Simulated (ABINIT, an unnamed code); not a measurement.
**Converging GW for BaO (Fm-3m) in ABINIT**

What does each rung of G0W0 on BaO (Fm-3m) cost, and what does it buy?

Main program and level: ABINIT 10.8.3; PBE and many-body steps on it, plane waves.

The database entry behind the starting cell differs from later determinations by our own check (about 0.7 % short), so it need not match the best structure at ambient conditions.

## Step 1: Starting point

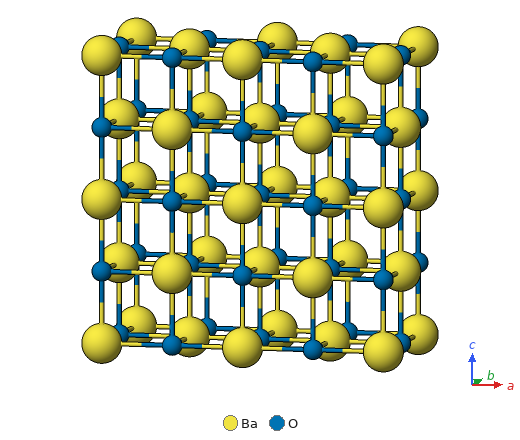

Start, viewed slightly off an axis; barium yellow, oxygen blue. 2×1×2 cells are drawn. This picture shows the conventional cell, with its axes. Some periodic images of atoms are drawn too.

The cell and positions come from the Crystallography Open Database and are kept as given unless a step says otherwise. Spin-orbit coupling is left out unless a step names it.

## Step 2: Empty states on the mesh, 6×6×6 mesh, 556 bands

This step: ABINIT 10.8.3; DFT, PBE, plane waves, norm-conserving pseudopotentials.

The sums over transitions need many empty states on a uniform mesh; this step solves for them.

run.abi reads:

```
acell 3*1.0 Angstrom
rprim 
  -0.000000000000 2.750000000000 2.750000000000
  2.750000000000 -0.000000000000 2.750000000000
  2.750000000000 2.750000000000 -0.000000000000
ntypat 2
znucl 56 8
natom 2
typat 1 2
xred 
  0.000000000000 0.000000000000 0.000000000000
  0.500000000000 0.500000000000 0.500000000000
pp_dirpath "pseudos"
pseudos "Ba.upf, O.upf"
ecut 36
ngkpt 6 6 6
nshiftk 1
shiftk 0 0 0
kptopt 1
chksymbreak 0
irdden 1
istwfk *1
nband 556
prtvol 0
optdriver 6
gwr_task "HDIAGO"
paral_kgb 0
occopt 1
indata_prefix "in"
outdata_prefix "out"
tmpdata_prefix "tmp"
```

On the command line:

```sh
$ OMP_NUM_THREADS=1 mpirun -n 8 abinit run.abi > log
```

The log of the run:

```text
.Version 10.8.3 of ABINIT. v10.8.2 released Aug 2026.

 Symmetries : space group Fm -3 m (#225); Bravais cF (face-center cubic)
[... echo of the input left out ...]
== DATASET  1 ==================================================================
-   mpi_nproc: 8, omp_nthreads: 1 (-1 if OMP is not activated)

--- !DatasetInfo
iteration_state: {dtset: 1, }
dimensions: {natom: 2, nkpt: 16, mband: 556, nsppol: 1, nspinor: 1, nspden: 1, mpw: 2914, }
cutoff_energies: {ecut:  36.0, pawecutdg:  -1.0, }
[...]
Direct band gap semiconductor
 Fundamental gap:     1.938 (eV)
   VBM:     5.775 (eV) at k: [ 5.0000E-01,  5.0000E-01,  0.0000E+00]
   CBM:     7.713 (eV) at k: [ 5.0000E-01,  5.0000E-01,  0.0000E+00]
 Direct gap:         1.938 (eV) at k: [ 5.0000E-01,  5.0000E-01,  0.0000E+00]

== END DATASET(S) ==============================================================
================================================================================

 -outvars: echo values of variables after computation  --------
           etotal      0.0000000000E+00
            nband         556
             nkpt          16
          spgroup         225
 [... the other variables as echoed above ...]

 Calculation completed.
```

It took 34 s on 8 MPI ranks of Intel Xeon Platinum 8488C (Sapphire Rapids), shared host; peak memory 4.3 GiB; 4.6 min of CPU time.

This step gave:

- gap: 1.938 eV
- k of the valence top: 0.5, 0.5, 0
- k of the conduction bottom: 0.5, 0.5, 0
- least direct gap: 1.938 eV
- k points computed: 16
- lowest point of the top converged band, above the valence top: 304.5734 eV

On this mesh the gap is 1.938 eV.

The density comes from a self-consistent run that is not shown.

## Step 3: Screening, 6×6×6 mesh, 75 bands, screening to 133.3 eV

The RPA dielectric matrix is built and inverted for each q.

This step: RPA screening on PBE, plane waves, norm-conserving pseudopotentials.

Changes to run.abi since step 2:

```diff
@@ -20,10 +20,11 @@
 chksymbreak 0
-irdden 1
 istwfk *1
-nband 556
-prtvol 0
-optdriver 6
-gwr_task "HDIAGO"
-paral_kgb 0
 occopt 1
+irdwfk 1
+optdriver 3
+nband 75
+ecuteps 4.9
+inclvkb 2
+awtr 1
+symchi 1
 indata_prefix "in"
```

The log of the run:

```text
.Version 10.8.3 of ABINIT. v10.8.2 released Aug 2026.

 Symmetries : space group Fm -3 m (#225); Bravais cF (face-center cubic)
[... echo of the input left out ...]
== DATASET  1 ==================================================================
-   mpi_nproc: 8, omp_nthreads: 1 (-1 if OMP is not activated)

--- !DatasetInfo
iteration_state: {dtset: 1, }
dimensions: {natom: 2, nkpt: 16, mband: 75, nsppol: 1, nspinor: 1, nspden: 1, mpw: 2914, }
cutoff_energies: {ecut:  36.0, pawecutdg:  -1.0, }
electrons: {nelect:   1.60000000E+01, charge:   0.00000000E+00, occopt:   1.00000000E+00, tsmear:   1.00000000E-02, }

 SCREENING: Calculation of the susceptibility and dielectric matrices

 Based on a program developped by R.W. Godby, V. Olevano, G. Onida, and L. Reining.
 Incorporated in ABINIT by V. Olevano, G.-M. Rignanese, and M. Torrent.
.Using double precision arithmetic ; gwpc =  8

[... cell and pseudopotentials left out ...]
--------------------------------------------------------------------------------

 ==== K-mesh for the wavefunctions ====
 Number of points in the irreducible wedge :    16
[... list of points left out ...]
 Together with 48 symmetry operations and time-reversal symmetry
 yields   216 points in the full Brillouin Zone.

 ==== Q-mesh for the screening function ====
 Number of points in the irreducible wedge :    16
[... list of points left out ...]
 Together with 48 symmetry operations and time-reversal symmetry
 yields   216 points in the full Brillouin Zone.

 setmesh: FFT mesh size selected  =    27x   27x   27
          total number of points  =        19683

 vcoul_init : cutoff-mode = AUXILIARY_FUNCTION
 q-points for optical limit:   1
     1)      0.000010    0.000020    0.000030

- screening: taking advantage of time-reversal symmetry
- Maximum band index for partially occupied states nbvw = 8
- Remaining bands to be divided among processors   nbcw = 67
- Number of bands treated by each node ~8

 Number of electrons calculated from density =   16.0000; Expected =   16.0000
 average of density, n =  0.057003
 r_s =    1.6119
 omega_plasma =   23.0305 [eV]

 calculating chi0 at frequencies [eV] :
  1    0.000000E+00    0.000000E+00
  2    0.000000E+00    2.303049E+01

--------------------------------------------------------------------------------
  q-point number  1        q = ( 0.000000, 0.000000, 0.000000) [r.l.u.]
--------------------------------------------------------------------------------
[... chi0 elements left out ...]
 For q-point:  0.000010 0.000020 0.000030
  dielectric constant =   4.0183
  dielectric constant without local fields =   4.4900

  Average fulfillment of the sum rule on Im[epsilon] for q-point    1 :     75.07  [%]
[... wings left out ...]
  q-point number  2        q = ( 0.166667, 0.000000, 0.000000) [r.l.u.]
--------------------------------------------------------------------------------
[... chi0 elements left out ...]
  Average fulfillment of the sum rule on Im[epsilon] for q-point    2 :     92.54  [%]

 [... 14 further q-points ...]
```

Run time: 36 s. Hardware: 8 MPI ranks; peak memory 1.6 GiB; 4.8 min of CPU time.

This step gave:

```yaml
eps_infinity_with_local_fields_on_this_mesh_along_the_program_s_q_direction: 4.018
the_same_without_local_fields: 4.49
plasma_frequency: 23.03 eV
plane_waves_in_the_screening_matrix: 137
```

Local fields lower ε∞ by 11 %.

## Step 4: 75 bands, 133.3 eV

The self-energy is evaluated for the states that the input lists, and the levels follow from it, in one-shot runs by the linearised quasiparticle equation.

This step: G0W0 on PBE, plane waves, norm-conserving pseudopotentials.

Changes to run.abi since step 3:

```diff
@@ -23,8 +23,17 @@
 irdwfk 1
-optdriver 3
+optdriver 4
 nband 75
+gwcalctyp 0
+ecutsigx 36
+symsigma 1
+nkptgw 2
+kptgw 
+  0.5000000000 0.5000000000 0.0000000000
+  0.0000000000 0.0000000000 0.0000000000
+bdgw 
+  6 10
+  6 12
 ecuteps 4.9
-inclvkb 2
-awtr 1
-symchi 1
+irdscr 1
+ppmodel 1
 indata_prefix "in"
```

The log of the run:

```text
.Version 10.8.3 of ABINIT. v10.8.2 released Aug 2026.

 Symmetries : space group Fm -3 m (#225); Bravais cF (face-center cubic)
[... echo of the input left out ...]
== DATASET  1 ==================================================================
-   mpi_nproc: 8, omp_nthreads: 1 (-1 if OMP is not activated)

--- !DatasetInfo
iteration_state: {dtset: 1, }
dimensions: {natom: 2, nkpt: 16, mband: 75, nsppol: 1, nspinor: 1, nspden: 1, mpw: 2914, }
cutoff_energies: {ecut:  36.0, pawecutdg:  -1.0, }
electrons: {nelect:   1.60000000E+01, charge:   0.00000000E+00, occopt:   1.00000000E+00, tsmear:   1.00000000E-02, }

 SIGMA: Calculation of the GW corrections

 Based on a program developped by R.W. Godby, V. Olevano, G. Onida, and L. Reining.
 Incorporated in ABINIT by V. Olevano, G.-M. Rignanese, and M. Torrent.
.Using double precision arithmetic ; gwpc =  8

[... cell and pseudopotentials left out ...]
--------------------------------------------------------------------------------

 ==== K-mesh for the wavefunctions ====
 Number of points in the irreducible wedge :    16
[... list of points left out ...]
 Together with 48 symmetry operations and time-reversal symmetry
 yields   216 points in the full Brillouin Zone.

 ==== Q-mesh for screening function ====
 Number of points in the irreducible wedge :    16
[... list of points left out ...]
 Together with 48 symmetry operations and time-reversal symmetry
 yields   216 points in the full Brillouin Zone.

 vcoul_init : cutoff-mode = AUXILIARY_FUNCTION
 q-points for optical limit:   1
     1)      0.000010    0.000020    0.000030
 setmesh: FFT mesh size selected  =    40x   40x   40
          total number of points  =        64000

 Number of electrons calculated from density =   16.0000; Expected =   16.0000
 average of density, n =  0.057003
 r_s =    1.6119
 omega_plasma =   23.0305 [eV]

 === KS Band Gaps ===
  >>>> For spin  1
   Minimum direct gap =   1.9384 [eV], located at k-point      :   0.5000  0.5000  0.0000
   Fundamental gap    =   1.9384 [eV], Top of valence bands at :   0.5000  0.5000  0.0000
                                       Bottom of conduction at :   0.5000  0.5000  0.0000
 SIGMA fundamental parameters:
 PLASMON POLE MODEL  1
 number of plane-waves for SigmaX                 2891
 number of plane-waves for SigmaC and W            137
 number of plane-waves for wavefunctions          2891
 number of bands                                    75
 number of independent spin polarizations            1
 number of spinorial components                      1
 number of k-points in IBZ                          16
 number of q-points in IBZ                          16
 number of symmetry operations                      48
 number of k-points in BZ                          216
 number of q-points in BZ                          216
 number of frequencies for dSigma/dE                 9
 frequency step for dSigma/dE [eV]                0.25
 number of omega for Sigma on real axis              0
 max omega for Sigma on real axis  [eV]           0.00
 zcut for avoiding poles [eV]                     0.10

 EPSILON^-1 parameters (SCR file):
 dimension of the eps^-1 matrix on file            137
 dimension of the eps^-1 matrix used               137
 number of plane-waves for wavefunctions          2891
 number of bands                                    75
 number of q-points in IBZ                          16
 number of frequencies                               2
 number of real frequencies                          1
 number of imag frequencies                          1

 matrix elements of self-energy operator (all in [eV])

 Perturbative Calculation

--- !SelfEnergy_ee
iteration_state: {dtset: 1, }
kpoint     : [   0.500,    0.500,    0.000, ]
spin       : 1
KS_gap     :    1.938
QP_gap     :    2.841
Delta_QP_KS:    0.903
data: !SigmaeeData |
     Band     E0 <VxcDFT>   SigX SigC(E0)      Z dSigC/dE  Sig(E)    E-E0       E
        6   5.561 -18.624 -23.592   4.386   0.769  -0.301 -19.072  -0.448   5.113
        7   5.561 -18.624 -23.592   4.386   0.769  -0.301 -19.072  -0.448   5.113
        8   5.775 -18.633 -23.439   4.224   0.773  -0.293 -19.083  -0.450   5.325
        9   7.713  -8.673  -4.540  -3.598   0.847  -0.180  -8.220   0.453   8.166
       10  11.860 -11.623  -6.729  -3.835   0.836  -0.196 -10.738   0.885  12.745

--- !SelfEnergy_ee
iteration_state: {dtset: 1, }
kpoint     : [   0.000,    0.000,    0.000, ]
spin       : 1
KS_gap     :    4.097
QP_gap     :    5.000
Delta_QP_KS:    0.903
data: !SigmaeeData |
     Band     E0 <VxcDFT>   SigX SigC(E0)      Z dSigC/dE  Sig(E)    E-E0       E
        6   5.336 -18.452 -23.582   4.510   0.765  -0.306 -18.926  -0.475   4.861
[...]
10  10.476  -9.827  -4.987  -3.925   0.842  -0.188  -9.057   0.769  11.245
       11  10.476  -9.827  -4.987  -3.925   0.842  -0.188  -9.057   0.769  11.245
       12  10.476  -9.827  -4.987  -3.925   0.842  -0.188  -9.057   0.769  11.245

== END DATASET(S) ==============================================================
================================================================================

 -outvars: echo values of variables after computation  --------
           etotal      0.0000000000E+00
            nband          75
             nkpt          16
          spgroup         225
 [... the other variables as echoed above ...]

 Calculation completed.
```

Wall time 5.6 s (8 MPI ranks); peak memory 1.2 GiB; 43 s of CPU time.

Numbers from this step:

```
G0W0 gap on the points computed              : 2.841 eV
starting gap on the mesh                     : 1.938 eV
k of the valence top                         : 0.5, 0.5, 0
k of the conduction bottom                   : 0.5, 0.5, 0
Z at the valence top                         : 0.773
Z at the conduction bottom                   : 0.847
least direct G0W0 gap on the computed points : 2.841 eV
```

The gap on the mesh goes from 1.94 eV to 2.84 eV, a correction of +0.90 eV.

## Step 5: Screening, 6×6×6 mesh, 228 bands, screening to 247.6 eV

This step: RPA screening on PBE, plane waves, norm-conserving pseudopotentials.

Changes to run.abi since step 4:

```diff
@@ -23,17 +23,8 @@
 irdwfk 1
-optdriver 4
-nband 75
-gwcalctyp 0
-ecutsigx 36
-symsigma 1
-nkptgw 2
-kptgw 
-  0.5000000000 0.5000000000 0.0000000000
-  0.0000000000 0.0000000000 0.0000000000
-bdgw 
-  6 10
-  6 12
-ecuteps 4.9
-irdscr 1
-ppmodel 1
+optdriver 3
+nband 228
+ecuteps 9.1
+inclvkb 2
+awtr 1
+symchi 1
 indata_prefix "in"
```

The log of the run:

```text
.Version 10.8.3 of ABINIT. v10.8.2 released Aug 2026.

 Symmetries : space group Fm -3 m (#225); Bravais cF (face-center cubic)
[... echo of the input left out ...]
== DATASET  1 ==================================================================
-   mpi_nproc: 8, omp_nthreads: 1 (-1 if OMP is not activated)

--- !DatasetInfo
iteration_state: {dtset: 1, }
dimensions: {natom: 2, nkpt: 16, mband: 228, nsppol: 1, nspinor: 1, nspden: 1, mpw: 2914, }
cutoff_energies: {ecut:  36.0, pawecutdg:  -1.0, }
electrons: {nelect:   1.60000000E+01, charge:   0.00000000E+00, occopt:   1.00000000E+00, tsmear:   1.00000000E-02, }

 SCREENING: Calculation of the susceptibility and dielectric matrices

 Based on a program developped by R.W. Godby, V. Olevano, G. Onida, and L. Reining.
 Incorporated in ABINIT by V. Olevano, G.-M. Rignanese, and M. Torrent.
.Using double precision arithmetic ; gwpc =  8

[... cell and pseudopotentials left out ...]
--------------------------------------------------------------------------------

 ==== K-mesh for the wavefunctions ====
 Number of points in the irreducible wedge :    16
[... list of points left out ...]
 Together with 48 symmetry operations and time-reversal symmetry
 yields   216 points in the full Brillouin Zone.

 ==== Q-mesh for the screening function ====
 Number of points in the irreducible wedge :    16
[... list of points left out ...]
 Together with 48 symmetry operations and time-reversal symmetry
 yields   216 points in the full Brillouin Zone.

 setmesh: FFT mesh size selected  =    30x   30x   30
          total number of points  =        27000

 vcoul_init : cutoff-mode = AUXILIARY_FUNCTION
 q-points for optical limit:   1
     1)      0.000010    0.000020    0.000030

- screening: taking advantage of time-reversal symmetry
- Maximum band index for partially occupied states nbvw = 8
- Remaining bands to be divided among processors   nbcw = 220
- Number of bands treated by each node ~27

 Number of electrons calculated from density =   16.0000; Expected =   16.0000
 average of density, n =  0.057003
 r_s =    1.6119
 omega_plasma =   23.0305 [eV]

 calculating chi0 at frequencies [eV] :
  1    0.000000E+00    0.000000E+00
  2    0.000000E+00    2.303049E+01

--------------------------------------------------------------------------------
  q-point number  1        q = ( 0.000000, 0.000000, 0.000000) [r.l.u.]
--------------------------------------------------------------------------------
[... chi0 elements left out ...]
 For q-point:  0.000010 0.000020 0.000030
  dielectric constant =   4.0133
  dielectric constant without local fields =   4.4939

  Average fulfillment of the sum rule on Im[epsilon] for q-point    1 :     94.31  [%]
[... wings left out ...]
  q-point number  2        q = ( 0.166667, 0.000000, 0.000000) [r.l.u.]
--------------------------------------------------------------------------------
[... chi0 elements left out ...]
  Average fulfillment of the sum rule on Im[epsilon] for q-point    2 :    102.24  [%]

 [... 14 further q-points ...]
```

Run time: 2.9 min. Hardware: 8 MPI ranks; peak memory 3.3 GiB.

Numbers from this step:

| Item | Value |
| --- | --- |
| ε∞ with local fields, on this mesh, along the program's q direction | 4.013 |
| the same without local fields | 4.494 |
| plasma frequency | 23.03 eV |
| plane waves in the screening matrix | 339 |

(Continued in part 2 of 2.)

[Paths, hosts, dates, memory and timing lines, banners, echoed tables and standing remarks are left out of the program output.]

[Logs are printed without paths, hosts, clocks, repeated set-up lines and the standing remarks that a program may print on its own settings, such as how far it seeks lower states.]

[Runs of the session that timed out or met a known fault of the program may be left out.]

[Hosts, paths, dates, database ids (printed as entryN), source tags and the programs' standing remarks are cut or masked in the printed files.]

[G0W0 gaps are taken among the corrected bands and points alone; a level outside them can change the order at an edge.]

[Where the unnamed code stands beside ABINIT at settings called matched, ABINIT's density can come from a denser mesh and the files from another edition; pairs whose starting gaps differed by over 0.03 eV were left out, so agreement reads better than it is.]
